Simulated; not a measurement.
# Rb2Cl2 (charge −1): single-point calculation

Rb2Cl2, charge −1, multiplicity 2, computed with UKS LC-wPBE with omega 0.2 1/bohr/def2-TZVP.

The geometry comes from this level: B3LYP-D4/def2-TZVP.

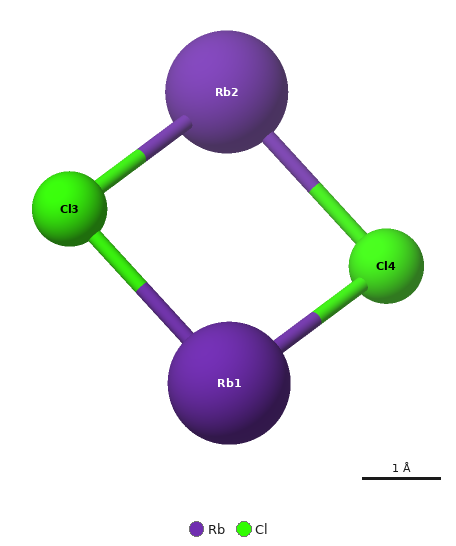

*The structure as given in the input (ball-and-stick view, seen at a tilt; atoms are numbered from 1 in the order of the input). Sticks mark near contacts.*

Bond lengths as drawn: Cl–Rb 3.06 to 3.07 Å.

Input file
```yaml
crystal:
  periodic: [false, false, false]
  atoms:
    - {symbol: Rb, position_ang: [-1.243100, 1.314726, -1.165618]}
    - {symbol: Rb, position_ang: [1.242762, -1.315559, 1.164917]}
    - {symbol: Cl, position_ang: [1.703261, 0.477415, -1.277046]}
    - {symbol: Cl, position_ang: [-1.702923, -0.476583, 1.277758]}
basis:
  gaussian: {orbitals: def2-TZVP, initial_orbitals: start.molden}
total_charge: -1
magnetization: {spin_polarized: true, initial_magnetization: 1}
hamiltonian: {xc: {name: LC-wPBE, parameters: {omega: 0.2/bohr}}}
scf: {omitted_lower_state_checks: [starts]}
output: {orbitals: {seedname: orbitals}}
```

Hardware: 4 threads of Arm Neoverse V1, 95 GiB of memory available, shared host.

Launched with:
```bash
dft run in.yaml --threads 4 --pin off --events-out ev --progress --plain --max-ram 3916MiB
```

Output
```
Functional definition: LC-wPBE
  name "LC-wPBE"
  cite "Vydrov & Scuseria, J. Chem. Phys. 125, 234109 (2006) doi:10.1063/1.2409292"
  cite "Heyd & Scuseria, J. Chem. Phys. 120, 7274 (2004) doi:10.1063/1.1668634"
  cite "Ernzerhof & Perdew, J. Chem. Phys. 109, 3313 (1998) doi:10.1063/1.476928"
  cite "Perdew, Burke & Ernzerhof, Phys. Rev. Lett. 77, 3865 (1996) doi:10.1103/PhysRevLett.77.3865"
  parent pbe
  parameter omega = 0.4/bohr
  exchange = pbe_x_sr(omega) + exact_x_lr(omega)
  correlation = pbe_c
  with omega = 0.2/bohr from the input
these checks for a lower state are left out or cut short: starts
1160 factors; their error is unknown
338 factors; integrals over basis functions are off by at most 2.4e-5 eV
mean field evaluation 1: about -26355.8488 eV, gradient 8.7e0 eV
mean field evaluation 2: about -26355.9213 eV, gradient 1.6e-1 eV
mean field evaluation 4: about -26355.9290 eV, gradient 2.8e-2 eV
mean field evaluation 8: about -26355.9501 eV, gradient 5.9e-2 eV
mean field -26355.95013182 eV, -968.5633026396 hartree, gradient 9.1e-6 eV, S^2 0.750089; 0 other end points of the search recorded, 0 dependent functions left out
reference -26355.95013184 eV, -968.5633026404 hartree; 27, 26 occupied and 113, 114 virtual orbitals, 1160 factors
Total energy: -26355.95013184 eV, -968.5633026404 hartree
Checks for a lower state left out: starts
```

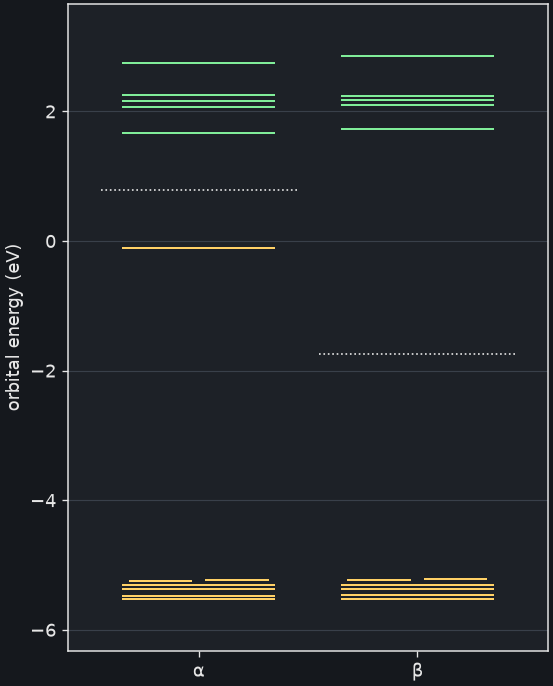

*Orbital energies near the frontier for α and β spins; the dotted line parts filled from empty levels, and levels within 0.02 eV of each other stand side by side.*

α: highest filled −0.10 eV, lowest empty 1.67 eV, 1.77 eV apart; β: highest filled −5.22 eV, lowest empty 1.73 eV, 6.95 eV apart.

Results in brief

- outcome: converged
- total energy: −26355.9501 eV
- ⟨S²⟩: 0.750
- SCF solution under orbital rotations: stable
- HOMO (either spin): −0.10 eV
- LUMO (either spin): 1.67 eV
- wall time: 7.5 s (CPU time 28 s)
- peak memory: 0.42 GiB
